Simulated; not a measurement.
# Cd_i (4-fold void) in CdS (F-43m), charge 0

How does the lattice of CdS (F-43m) respond to Cd_i (4-fold void) at charge 0, and which states lie at the filling edge? The model is a cell of 54 host atoms with 1 Cd put in.

Program: an electronic-structure code. Level of theory: plane-wave PAW DFT, r2SCAN; relaxation and single points of a defect supercell. Results are calculated unless marked as measured.

## Step 1: Set-up

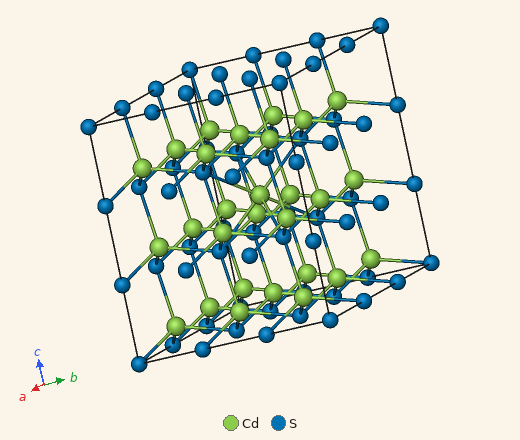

Start, viewed slightly off an axis; cadmium green, sulfur blue. Bonds to atoms that aren't drawn are left out. Some periodic images of atoms are drawn too.

The cell holds 55 atoms: 28 Cd and 27 S. Cell: a = 12.471 Å, b = 12.471 Å, c = 12.471 Å, α = 60.0°, β = 60.0°, γ = 60.0°. It derives from CdS (space group F-43m). Nearest the centre at fractional (0.083, 0.750, 0.750): Cd55 at 0.00 Å, Cd17 at 2.55 Å, Cd13 at 2.55 Å, Cd5 at 2.55 Å, Cd35 at 2.55 Å, S52 at 2.94 Å, S48 at 2.94 Å, S54 at 2.94 Å.

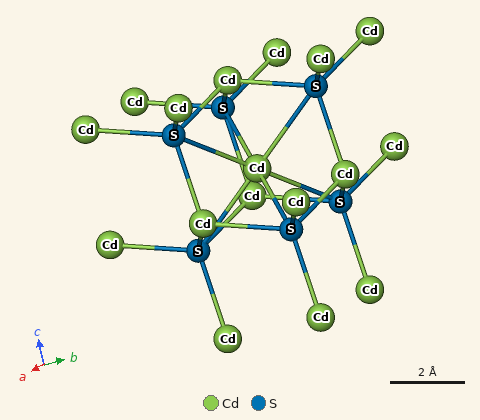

The atoms within 5 Å of the centre.

Screening for the image-charge correction: ε∞ = 6.49, ε0 = 10.34, computed on the host (DFPT, PBEsol, on the r2SCAN cell), and a cell off the functional's own equilibrium shifts the ionic part.

The cell's shortest repeat is 12.5 Å.

The run is spin-polarised, with the moment locked to 2 μB.

## Step 2: Relaxing the atoms, r2SCAN

Each atom starts 0.05 Å or so off its site in a random direction: a symmetric start keeps its symmetry, and would miss off-centre moves and Jahn–Teller distortions. Forces are taken at one point at (¼, ¼, ¼). The moment is locked at 2 μB to get this spin state; other moments, where tried, are runs of their own.

Contents of q0_M2.relax/input.yaml:

```yaml
crystal:
  lattice:
    - [0.0, 8.81802939, 8.81802939]
    - [8.81802939, 0.0, 8.81802939]
    - [8.81802939, 8.81802939, 0.0]
  atoms:
    - { symbol: Cd, position: [0.0, 0.0, 0.0] }
    - { symbol: S, position: [0.25, 0.25, 0.25] }
    - { symbol: Cd, position: [0.0, 0.0, 0.33333333] }
    - { symbol: S, position: [0.25, 0.25, 0.58333333] }
    - { symbol: Cd, position: [0.0, 0.0, 0.66666667] }
    - { symbol: S, position: [0.25, 0.25, 0.91666667] }
    - { symbol: Cd, position: [0.0, 0.33333333, 0.0] }
    - { symbol: S, position: [0.25, 0.58333333, 0.25] }
    - { symbol: Cd, position: [0.0, 0.33333333, 0.33333333] }
    - { symbol: S, position: [0.25, 0.58333333, 0.58333333] }
    - { symbol: Cd, position: [0.0, 0.33333333, 0.66666667] }
    - { symbol: S, position: [0.25, 0.58333333, 0.91666667] }
    - { symbol: Cd, position: [0.0, 0.66666667, 0.0] }
    - { symbol: S, position: [0.25, 0.91666667, 0.25] }
    - { symbol: Cd, position: [0.0, 0.66666667, 0.33333333] }
    - { symbol: S, position: [0.25, 0.91666667, 0.58333333] }
    - { symbol: Cd, position: [0.0, 0.66666667, 0.66666667] }
    - { symbol: S, position: [0.25, 0.91666667, 0.91666667] }
    - { symbol: Cd, position: [0.33333333, 0.0, 0.0] }
    - { symbol: S, position: [0.58333333, 0.25, 0.25] }
    - { symbol: Cd, position: [0.33333333, 0.0, 0.33333333] }
    - { symbol: S, position: [0.58333333, 0.25, 0.58333333] }
    - { symbol: Cd, position: [0.33333333, 0.0, 0.66666667] }
    - { symbol: S, position: [0.58333333, 0.25, 0.91666667] }
    - { symbol: Cd, position: [0.33333333, 0.33333333, 0.0] }
    - { symbol: S, position: [0.58333333, 0.58333333, 0.25] }
    - { symbol: Cd, position: [0.33333333, 0.33333333, 0.33333333] }
    - { symbol: S, position: [0.58333333, 0.58333333, 0.58333333] }
    - { symbol: Cd, position: [0.33333333, 0.33333333, 0.66666667] }
    - { symbol: S, position: [0.58333333, 0.58333333, 0.91666667] }
    - { symbol: Cd, position: [0.33333333, 0.66666667, 0.0] }
    - { symbol: S, position: [0.58333333, 0.91666667, 0.25] }
    - { symbol: Cd, position: [0.33333333, 0.66666667, 0.33333333] }
    - { symbol: S, position: [0.58333333, 0.91666667, 0.58333333] }
    - { symbol: Cd, position: [0.33333333, 0.66666667, 0.66666667] }
    - { symbol: S, position: [0.58333333, 0.91666667, 0.91666667] }
    - { symbol: Cd, position: [0.66666667, 0.0, 0.0] }
    - { symbol: S, position: [0.91666667, 0.25, 0.25] }
    - { symbol: Cd, position: [0.66666667, 0.0, 0.33333333] }
    - { symbol: S, position: [0.91666667, 0.25, 0.58333333] }
    - { symbol: Cd, position: [0.66666667, 0.0, 0.66666667] }
    - { symbol: S, position: [0.91666667, 0.25, 0.91666667] }
    - { symbol: Cd, position: [0.66666667, 0.33333333, 0.0] }
    - { symbol: S, position: [0.91666667, 0.58333333, 0.25] }
    - { symbol: Cd, position: [0.66666667, 0.33333333, 0.33333333] }
    - { symbol: S, position: [0.91666667, 0.58333333, 0.58333333] }
    - { symbol: Cd, position: [0.66666667, 0.33333333, 0.66666667] }
    - { symbol: S, position: [0.91666667, 0.58333333, 0.91666667] }
    - { symbol: Cd, position: [0.66666667, 0.66666667, 0.0] }
    - { symbol: S, position: [0.91666667, 0.91666667, 0.25] }
    - { symbol: Cd, position: [0.66666667, 0.66666667, 0.33333333] }
    - { symbol: S, position: [0.91666667, 0.91666667, 0.58333333] }
    - { symbol: Cd, position: [0.66666667, 0.66666667, 0.66666667] }
    - { symbol: S, position: [0.91666667, 0.91666667, 0.91666667] }
    - { symbol: Cd, position: [0.083333, 0.75, 0.75] }
  host:
    repeats: [3, 3, 3]
    atoms:
      - { symbol: Cd, position: [0.0, 0.0, 0.0] }
      - { symbol: S, position: [0.75, 0.75, 0.75] }
basis:
  ecutwfc: 500
  xc_grid: 2
hamiltonian:
  xc: r2scan
  pseudopotentials: { kind: paw, paw: { folder: soft_1 } }
kpoints:
  mp_grid: { grid: [1, 1, 1], shift: [0.25, 0.25, 0.25] }
magnetization:
  spin_polarized: true
  initial_magnetization: 2
  spin_locking: { lock_magnetization: hard }
scf:
  occupations: { method: fixed }
  max_iter: 80
output:
  forces: true
  charged_corrections:
    epsilon: 6.49
    static_epsilon: 10.34
    defect_position: [0.083333, 0.75, 0.75]
relax:
  f_tol: 0.02
  max_steps: 80
  random_displacement: { amplitude: 0.05, seed: 8020 }
checkpoint:
  write: "../q0_M2.relax.run"
  compress: false
  write_wavefunctions: true
  write_every: 100000
```

Command:

```bash
$ dft run input.yaml --threads 6 --pin off --max-ram 37683MiB --backend cuda --events-out ev --progress --plain --runs-dir out
```

Numbers of over 12 decimals in the logs are rounded to 6 here.

The program printed:

```text
[... repeated set-up lines and file paths are left out, and long positions are rounded to six places ...]
Warning: This run holds its total moment fixed (magnetization.spin_locking.lock_magnetization: hard) and mixes its density by anderson or broyden (scf.mixing.algorithm, typed or taken by auto). [...]
Engine: dft, x86_64-unknown-linux-gnu
Pseudopotentials: kind: paw
Pseudopotential: Cd, paw, valence charge 20, recommended cutoff 500 eV (meta_gga), soft_1/Cd.paw
Pseudopotential: S, paw, valence charge 6, recommended cutoff 500 eV (meta_gga), soft_1/S.paw
Functional definition: r2SCAN
  parameter k0 = 0.174
  parameter k1 = 0.065
  parameter a1 = 4.9479
  exchange = r2scan_x(k0 = k0, k1 = k1, a1 = a1)
  correlation = r2scan_c
device memory: the entry about to start is reckoned to put 10.2 GiB on a device that reports 73.0 GiB free
GPU FFT provider: cuFFT
GPU libraries: cuBLAS 13.8.2, cuFFT 12.4.0, cuSOLVER 12.3.4
Crystal: 55 atoms, lattice volume = 1371.338 Å³
Basis set: ecut = 500 eV, 34717 PW (Γ), exchange–correlation on 192×192×192 points (8 copies of the dense FFT grid, shifted against one another)
Bands: 435, of which v1, the nominal top of the filled ones, is band 361 counted from 1 (360 counted from 0)
Symmetry: 1 space group operations
k-points: 1
Non-local potential: Cd, projectors of the file, l = 0: 3, l = 1: 2, l = 2: 2, l = 3: 1
Non-local potential: S, projectors of the file, l = 0: 2, l = 1: 2, l = 2: 1
PAW form: soft (Blöchl's): semilocal exchange-correlation on the pseudo side does not see the compensation charge
PAW frozen core: Cd, regenerated for the run's functional (the file was generated under x = pbe(κ = 0.804, μ = 0.219515), c = pbe(β = 0.066725))
PAW frozen core: S, regenerated for the run's functional (the file was generated under x = pbe(κ = 0.804, μ = 0.219515), c = pbe(β = 0.066725))
PAW one-centre angular grid: Cd, 590 points (default); XC on 160 Gauss nodes
PAW one-centre angular grid: S, 302 points (default); XC on 160 Gauss nodes
Initial density: superposition of atomic densities (chi_scale 0.1, normalization cell, long waves kept (reshape's long-wave potential 0.15 eV rms))
Starting moments: Σ|m| = 2 μB on 55 of 55 sites
Initial wavefunctions: pseudopotential atomic-orbital guess
GPU buffer pool allocated for 884736 grid points (all kernels)
GPU transforms: local potential: pruned to the plane-wave sphere, on 90×90×90; band sums: pruned to the plane-wave sphere, on 96×96×96
Functional: x = r2scan, c = r2scan; τ floored in thin density (d = 2e-4 eV/Å³)
iter 1 solved again at ethr=1.52e-3 eV; its pass at ethr=3.10e-3 eV (dr2=1.10e1 eV) is discarded
SCF iter   1: F=—  HF=-256004.600826 eV  |F-HF|=—  |Δ(HF+E_count)|=         —  Δρ=1.63e-2 (↑1.46e-2 ↓1.63e-2)  dr2=1.10e1  dr2_τ=1.21e-1  dr2_m=4.86e-2  M=2.000 μB ∫|m|=2.000 μB  β_m=1.20  ethr=1.52e-3  ⟨swp⟩=1.0  Hψ=3474  notcnv=0  defer=130
preconditioner: auto → Resta (q_TF=auto, 2.452 Å⁻¹)  ε∞=4.2  [insulator: Δε(μ)=0.588 eV  Ē_g=12.435 eV  n_scr=330 (ndim 8)  ℏωp=22.4 eV  f_vac=0.082  ε∞_Penn≈4.2]
spin=Collinear: Resta preconditioning applied to the charge; magnetization (m = ρ↑ − ρ↓) channel mixes plain (no charge-response kernel on spin).
SCF iter   2: F=—  HF=-256004.361662 eV  |F-HF|=—  |Δ(HF+E_count)|=   2.39e-1  Δρ=1.07e-2 (↑1.06e-2 ↓1.07e-2)  dr2=5.25e0  dr2_τ=8.23e-2  dr2_m=1.27e-3  M=2.000 μB ∫|m|=2.065 μB  β_m=1.20  ethr=1.52e-3  ⟨swp⟩=2.0  Hψ=966  notcnv=0  defer=143  κ⁻¹=1.0e0(r=1)
SCF iter   3: F=—  HF=-256004.666789 eV  |F-HF|=—  |Δ(HF+E_count)|=   3.05e-1  Δρ=4.34e-3 (↑4.34e-3 ↓4.27e-3)  dr2=8.35e-1  dr2_τ=6.31e-3  dr2_m=3.61e-3  M=2.000 μB ∫|m|=2.120 μB  β_m=1.20  ethr=7.27e-4  ⟨swp⟩=3.0  Hψ=1397  notcnv=0  defer=144  κ⁻¹=7.3e-2(r=2)
SCF iter   4: F=—  HF=-256004.767579 eV  |F-HF|=—  |Δ(HF+E_count)|=   1.01e-1  Δρ=2.24e-3 (↑2.19e-3 ↓2.24e-3)  dr2=2.08e-1  dr2_τ=1.44e-3  dr2_m=9.35e-4  M=2.000 μB ∫|m|=2.094 μB  β_m=1.20  ethr=1.16e-4  ⟨swp⟩=2.0  Hψ=988  notcnv=0  defer=144  κ⁻¹=2.2e-2(r=3)
SCF iter   5: F=—  HF=-256004.804345 eV  |F-HF|=—  |Δ(HF+E_count)|=   3.68e-2  Δρ=8.27e-4 (↑7.70e-4 ↓8.27e-4)  dr2=3.13e-2  dr2_τ=2.33e-4  dr2_m=5.51e-4  M=2.000 μB ∫|m|=2.089 μB  β_m=1.20  ethr=2.89e-5  ⟨swp⟩=2.0  Hψ=1210  notcnv=0  defer=144  κ⁻¹=3.7e-3(r=4)
SCF iter   6: F=—  HF=-256004.818734 eV  |F-HF|=—  |Δ(HF+E_count)|=   1.44e-2  Δρ=4.81e-4 (↑4.81e-4 ↓4.72e-4)  dr2=1.09e-2  dr2_τ=8.27e-5  dr2_m=9.22e-5  M=2.000 μB ∫|m|=2.096 μB  β_m=1.20  ethr=4.34e-6  ⟨swp⟩=2.0  Hψ=989  notcnv=0  defer=144  κ⁻¹=1.1e-3(r=5)
SCF iter   7: F=—  HF=-256004.829681 eV  |F-HF|=—  |Δ(HF+E_count)|=   1.09e-2  Δρ=2.04e-4 (↑1.98e-4 ↓2.04e-4)  dr2=1.55e-3  dr2_τ=2.91e-5  dr2_m=1.19e-5  M=2.000 μB ∫|m|=2.098 μB  β_m=1.20  ethr=1.51e-6  ⟨swp⟩=2.0  Hψ=1071  notcnv=0  defer=144  κ⁻¹=5.5e-5(r=6)
SCF iter   8: F=—  HF=-256004.825710 eV  |F-HF|=—  |Δ(HF+E_count)|=   3.97e-3  Δρ=1.07e-4 (↑1.07e-4 ↓9.92e-5)  dr2=5.08e-4  dr2_τ=4.59e-6  dr2_m=3.48e-6  M=2.000 μB ∫|m|=2.093 μB  β_m=1.20  ethr=2.14e-7  ⟨swp⟩=2.5  Hψ=1224  notcnv=0  defer=136  κ⁻¹=3.0e-5(r=7)
SCF iter   9: F=—  HF=-256004.825953 eV  |F-HF|=—  |Δ(HF+E_count)|=   2.43e-4  Δρ=3.21e-5 (↑3.21e-5 ↓2.90e-5)  dr2=3.73e-5  dr2_τ=1.01e-6  dr2_m=1.69e-6  M=2.000 μB ∫|m|=2.092 μB  β_m=1.20  ethr=7.03e-8  ⟨swp⟩=2.0  Hψ=1054  notcnv=0  defer=138  κ⁻¹=8.9e-6(r=8)
SCF iter  10: F=—  HF=-256004.825972 eV  |F-HF|=—  |Δ(HF+E_count)|=   1.84e-5  Δρ=2.27e-5 (↑2.27e-5 ↓2.21e-5)  dr2=1.13e-5  dr2_τ=5.34e-7  dr2_m=7.50e-8  M=2.000 μB ∫|m|=2.093 μB  β_m=1.20  ethr=1.39e-9  ⟨swp⟩=4.0  Hψ=2596  notcnv=0  κ⁻¹=1.2e-6(r=8)
SCF iter  11: F=—  HF=-256004.825985 eV  |F-HF|=—  |Δ(HF+E_count)|=   1.30e-5  Δρ=1.18e-5 (↑1.14e-5 ↓1.18e-5)  dr2=2.85e-6  dr2_τ=1.31e-7  dr2_m=9.62e-8  M=2.000 μB ∫|m|=2.093 μB  β_m=1.20  ethr=1.39e-9  ⟨swp⟩=3.5  Hψ=2099  notcnv=0  κ⁻¹=4.8e-6(r=8)
SCF iter  12: F=-256004.825988 eV  HF=-256004.825988 eV  |F-HF|=2.38e-8  |Δ(HF+E_count)|=   3.17e-6  Δρ=3.15e-6 (↑3.10e-6 ↓3.15e-6)  dr2=4.54e-7  dr2_τ=3.20e-9  dr2_m=1.03e-8  M=2.000 μB ∫|m|=2.093 μB  ethr=3.94e-10  ⟨swp⟩=3.0  Hψ=1931  notcnv=0
SCF 1 converged in 12 iterations: F = -256004.825988 eV  dr2 = 4.54e-7
  greatest PAW one-centre occupation: 1.002 electrons in one spin orbital (limit 2), on the Cd atom at site 54 (counted from 0), in its partial waves of l = 0
relax step   1: F+E_penalty+E_count = -256004.82598795 eV  Δ(F+E_penalty+E_count) = +0.000e0 eV  max|allowed force component| = 2.161e0 eV/Å  Δτ_max = 0.0000 Å  (12 SCF iters, dr2 threshold 1.00e-5 eV, accepted)
[... the SCF cycles and remarks between the steps are left out from here to the last step ...]
[...]
SCF iter   1: F=—  HF=-256006.311178 eV  |F-HF|=—  |Δ(HF+E_count)|=         —  Δρ=2.72e-4 (↑2.53e-4 ↓2.72e-4)  dr2=2.10e-3  dr2_τ=2.30e-2  dr2_m=1.82e-5  M=2.000 μB ∫|m|=2.098 μB  β_m=1.20  ethr=2.55e-6  ⟨swp⟩=5.5  Hψ=2329  notcnv=0  defer=144
SCF iter   2: F=—  HF=-256006.362367 eV  |F-HF|=—  |Δ(HF+E_count)|=   5.12e-2  Δρ=1.59e-4 (↑1.59e-4 ↓1.49e-4)  dr2=4.35e-4  dr2_τ=2.17e-5  dr2_m=7.83e-6  M=2.000 μB ∫|m|=2.099 μB  β_m=1.20  ethr=2.91e-7  ⟨swp⟩=3.0  Hψ=2139  notcnv=0  defer=144  κ⁻¹=1.0e0(r=1)
SCF iter   3: F=—  HF=-256006.362033 eV  |F-HF|=—  |Δ(HF+E_count)|=   3.34e-4  Δρ=1.16e-4 (↑1.16e-4 ↓1.14e-4)  dr2=2.63e-4  dr2_τ=9.95e-6  dr2_m=5.25e-7  M=2.000 μB ∫|m|=2.099 μB  β_m=1.20  ethr=6.03e-8  ⟨swp⟩=2.5  Hψ=1427  notcnv=0  defer=144  κ⁻¹=1.4e-3(r=2)
SCF iter   4: F=—  HF=-256006.362175 eV  |F-HF|=—  |Δ(HF+E_count)|=   1.41e-4  Δρ=3.43e-5 (↑2.94e-5 ↓3.43e-5)  dr2=3.80e-5  dr2_τ=7.30e-7  dr2_m=1.19e-6  M=2.000 μB ∫|m|=2.099 μB  β_m=1.20  ethr=3.64e-8  ⟨swp⟩=2.5  Hψ=1460  notcnv=0  defer=133  κ⁻¹=2.8e-4(r=3)
SCF iter   5: F=—  HF=-256006.381554 eV  |F-HF|=—  |Δ(HF+E_count)|=   1.94e-2  Δρ=1.35e-5 (↑1.35e-5 ↓1.29e-5)  dr2=1.23e-5  dr2_τ=6.46e-8  dr2_m=1.36e-7  M=2.000 μB ∫|m|=2.099 μB  β_m=1.20  ethr=5.27e-9  ⟨swp⟩=2.0  Hψ=1457  notcnv=0  defer=133  κ⁻¹=1.4e-4(r=4)
SCF iter   6: F=—  HF=-256006.381556 eV  |F-HF|=—  |Δ(HF+E_count)|=   2.02e-6  Δρ=6.90e-6 (↑6.90e-6 ↓6.30e-6)  dr2=2.81e-6  dr2_τ=2.22e-8  dr2_m=7.48e-8  M=2.000 μB ∫|m|=2.099 μB  β_m=1.20  ethr=1.70e-9  ⟨swp⟩=2.0  Hψ=1389  notcnv=0  defer=133  κ⁻¹=7.9e-5(r=5)
SCF iter   7: F=—  HF=-256006.381558 eV  |F-HF|=—  |Δ(HF+E_count)|=   1.28e-6  Δρ=4.50e-6 (↑4.50e-6 ↓4.40e-6)  dr2=4.45e-7  dr2_τ=9.33e-9  dr2_m=6.86e-9  M=2.000 μB ∫|m|=2.099 μB  β_m=1.20  ethr=3.89e-10  ⟨swp⟩=2.5  Hψ=1512  notcnv=0  defer=133  κ⁻¹=6.8e-6(r=6)
SCF iter   8: F=—  HF=-256006.381558 eV  |F-HF|=—  |Δ(HF+E_count)|=   2.71e-7  Δρ=3.00e-6 (↑3.00e-6 ↓2.97e-6)  dr2=1.96e-7  dr2_τ=3.92e-9  dr2_m=2.94e-10  M=2.000 μB ∫|m|=2.099 μB  β_m=1.20  ethr=6.17e-11  ⟨swp⟩=2.0  Hψ=1451  notcnv=0  defer=133  κ⁻¹=1.7e-6(r=7)
SCF iter   9: F=-256006.381558 eV  HF=-256006.381558 eV  |F-HF|=4.25e-9  |Δ(HF+E_count)|=   1.60e-7  Δρ=6.56e-7 (↑6.39e-7 ↓6.56e-7)  dr2=2.11e-8  dr2_τ=2.00e-10  dr2_m=5.91e-10  M=2.000 μB ∫|m|=2.099 μB  ethr=1.39e-11  ⟨swp⟩=4.0  Hψ=2686  notcnv=0
SCF 8 converged in 9 iterations: F = -256006.381558 eV  dr2 = 2.11e-8
relax step   8: F+E_penalty+E_count = -256006.38155806 eV  Δ(F+E_penalty+E_count) = -4.619e-4 eV  max|allowed force component| = 1.156e-2 eV/Å  Δτ_max = 0.0161 Å  (9 SCF iters, accepted)
NSCF: frozen V_eff on 1 k-points
the search or the solves at the SCF's close seem to have found levels that the self-consistency loop had missed (the run counts 2). By its estimate they hold under 1e-12 electrons; where the run keeps them, the occupations were computed again with them
iter 1 solved again at ethr=2.93e-12 eV; its pass at ethr=3.10e-3 eV (dr2=2.11e-8 eV) is discarded
SCF iter   1: F=—  HF=-256006.381558 eV  |F-HF|=—  |Δ(HF+E_count)|=         —  Δρ=6.56e-7 (↑6.38e-7 ↓6.56e-7)  dr2=2.11e-8  dr2_τ=2.00e-10  dr2_m=5.88e-10  M=2.000 μB ∫|m|=2.099 μB  β_m=1.20  ethr=2.93e-12  ⟨swp⟩=2.0  Hψ=3142  notcnv=0
SCF iter   2: F=-256006.381558 eV  HF=-256006.381558 eV  |F-HF|=6.40e-9  |Δ(HF+E_count)|=   1.66e-9  Δρ=4.74e-7 (↑4.74e-7 ↓4.61e-7)  dr2=1.27e-8  dr2_τ=8.30e-11  dr2_m=4.23e-11  M=2.000 μB ∫|m|=2.099 μB  ethr=2.93e-12  ⟨swp⟩=3.0  Hψ=1959  notcnv=0
SCF 9 converged in 2 iterations: F = -256006.381558 eV  dr2 = 1.27e-8
NSCF: frozen V_eff on 1 k-points
the band table was solved once a step of the walk had ended and its energy, with any forces and stress, was formed, with the checks that follow a solve (3396 applications of the Hamiltonian). They found nothing against the state; [...]
SCF converged after 2 iterations
Stability not checked: this state was not tested for a lower state beside it, because the mixer in use, unlike msr1, does not test its closes by its own steps (another_mixer; see scf.mixing.algorithm and scf.lower_state_search)
Magnetization: 2.0000 μB (362.0000 up, 360.0000 down)
Absolute magnetization: 2.1207 μB (∫|ρ↑−ρ↓|, with the PAW one-centre terms)
Spin contamination: 0.0028 ħ² per cell (⟨S²⟩ above its minimum at these occupations)
Per-site moments (μB) at R_I (Å): [(0.00767291, 1.045659), (0.012463, 1.042318), (0.00670373, 1.041112), [... 52 left out ...]
Free energy (F): -256006.381558 eV
Harris-Foulkes:  -256006.381558 eV  (|F-HF|=6.40e-9)
Internal energy: -256006.381558 eV  (E = F + TS)
E sigma→0 (E₀):  -256006.381558 eV
Fermi energy:    8.655436 (↑ 8.999800, ↓ 6.580777) eV
--- Per-component energies (eV) ---
  E_band       = -14947.173058
  E_kinetic    = 15190.861579
  E_local      = -113886.546937  (includes V_loc(G=0)·N_el)
  E_nonlocal   = 4329.964371
  E_hartree    = 51928.209515
  E_xc         = -6428.839136
  E_vxc        = -8471.567556  (∫ρ·V_xc dr)
  E_paw        = -132072.030991  (= ΣΔE_a)
  E_vpaw       = -16496.281607  (= ΣTr[D̂ρ^β])
  E_aug_tail   = 0.000365  (compensation charges beyond the density's cutoff)
  E_vtau       = 529.977861  (kinetic-family band-sum trace: ∫τ·v_τ [+ j·A + Jᵃ·Aᵃ] dr)
  E_ewald      = -75049.223210
  E_core_change = -18.777114  (= ΣΔE_core)
  E_smearing   = -0.000000  (= −TS)
  E_closure    = -0.000000  (closes the sum)
  Σ components = -256006.381558   (vs F -256006.381558, Δ=0.00e0)
--- Forces (eV/Å), atoms counted from 1 ---
  atom   1  Cd    -0.00115911    -0.00167887     0.00094446
  atom   2  S      0.00250214     0.00017114    -0.00099677
  [... 2 atoms left out ...]
  atom   5  Cd    -0.00089616    -0.00182206    -0.00414949
  [... 4 atoms left out ...]
  atom  10  S     -0.00557369    -0.00201907    -0.00023111
  [... 1 atom left out ...]
  atom  12  S     -0.00200993     0.00910823    -0.00477041
  atom  13  Cd     0.00280777     0.00128328     0.00722043
  [... 3 atoms left out ...]
  atom  17  Cd     0.00291112     0.01155993     0.00546879
  [... 17 atoms left out ...]
  atom  35  Cd     0.00075204     0.00222402     0.00041338
  [... 12 atoms left out ...]
  atom  48  S      0.00018459    -0.00079585    -0.00456955
  [... 3 atoms left out ...]
  atom  52  S     -0.00221154    -0.00268397     0.00201261
  [... 1 atom left out ...]
  atom  54  S      0.00411507    -0.00092442    -0.00311698
  atom  55  Cd     0.00606737    -0.00718467    -0.00745016
  max |Σ_I F_I| component: 7.23e-4 eV/Å
--- Band table (eV) ---
  k-point 0 ↑: bands = ["-97.9241", "-97.8325", "-97.8217", "-97.8170", [... 427 left out ...] "14.3003", "14.3024", "14.3067", "14.3155"]
  k-point 0 ↓: bands = ["-97.9017", "-97.8283", "-97.8172", "-97.8123", [... 427 left out ...] "14.3402", "14.3416", "14.3486", "14.3525"]
--- Relaxed structure (8 steps of the walk, 8 accepted, 0 SCFs on fresh bases) ---
  F+E_penalty+E_count = -256006.38155806 eV   max|allowed force component| = 1.156e-2 eV/Å
  atoms:
    - { symbol: Cd, position: [-0.000626, -0.001620, -0.001391] }
    - { symbol: S, position: [0.251455, 0.248396, 0.248348] }
    [... 2 atoms left out ...]
    - { symbol: Cd, position: [-0.015742, 0.031045, 0.651436] }
    [... 4 atoms left out ...]
    - { symbol: S, position: [0.258969, 0.578939, 0.578822] }
    [... 1 atom left out ...]
    - { symbol: S, position: [0.248244, 0.582911, 0.914267] }
    - { symbol: Cd, position: [-0.016605, 0.650770, 0.031624] }
    [... 3 atoms left out ...]
    - { symbol: Cd, position: [-0.001097, 0.667883, 0.666606] }
    [... 17 atoms left out ...]
    - { symbol: Cd, position: [0.367072, 0.650239, 0.649994] }
    [... 12 atoms left out ...]
    - { symbol: S, position: [0.911167, 0.578400, 0.925805] }
    [... 3 atoms left out ...]
    - { symbol: S, position: [0.911181, 0.926574, 0.578132] }
    [... 1 atom left out ...]
    - { symbol: S, position: [0.915935, 0.914388, 0.914861] }
    - { symbol: Cd, position: [0.093667, 0.757308, 0.758020] }
```

Elapsed: 24 s, on 1 × NVIDIA H100 80GB HBM3 with 6 threads of AMD EPYC 7R13 (Zen 3), shared host; peak memory 3.5 GiB; 45 s of CPU time.

[end of part 1 of 2]

[Logs are printed without paths, hosts, clocks, repeated set-up lines and the standing remarks that a program may print on its own settings, such as how far it seeks lower states.]

[Hosts, paths, dates, database ids (printed as entryN), source tags and the programs' standing remarks are cut or masked in the printed files.]

[A defect's name tells the site on which it was built; relaxed atoms can leave that site.]

[For some hosts the program warned that the k-mesh of the response run may be too coarse for force constants and the static dielectric constant; such warnings are not shown here.]
